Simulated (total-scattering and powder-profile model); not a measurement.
# BaO: G(r) from the crystal structure

BaO (space group Fm3̄m, No. 225), with a = 5.500 Å. The reduced pair distribution function G(r) below was computed from this structure for X-rays, with data up to Q = 18 Å⁻¹.

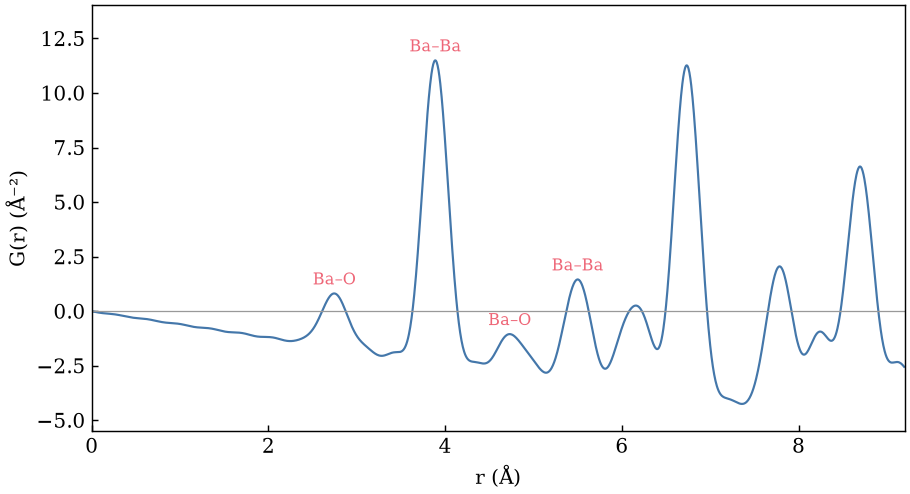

Ba–O pairs make the first peak, at 2.74 Å. In the structure Ba has six O neighbours at 2.75 Å. Next come Ba–Ba pairs at 3.89 Å and O–O pairs at 3.89 Å. With X-rays a pair counts by the product of its electrons: Ba–Ba weighs 49 times as much as O–O. Below the first distance there are no pairs, so G(r) falls along −4πρ₀r, here with ρ₀ = 0.048 atoms/Å³.

| pair | distance (Å) | neighbours per first atom |
| --- | --- | --- |
| Ba–O | 2.75 | 6 |
| Ba–Ba | 3.89 | 12 |
| O–O | 3.89 | 12 |
| Ba–O | 4.76 | 8 |
| Ba–Ba | 5.50 | 6 |
| O–O | 5.50 | 6 |
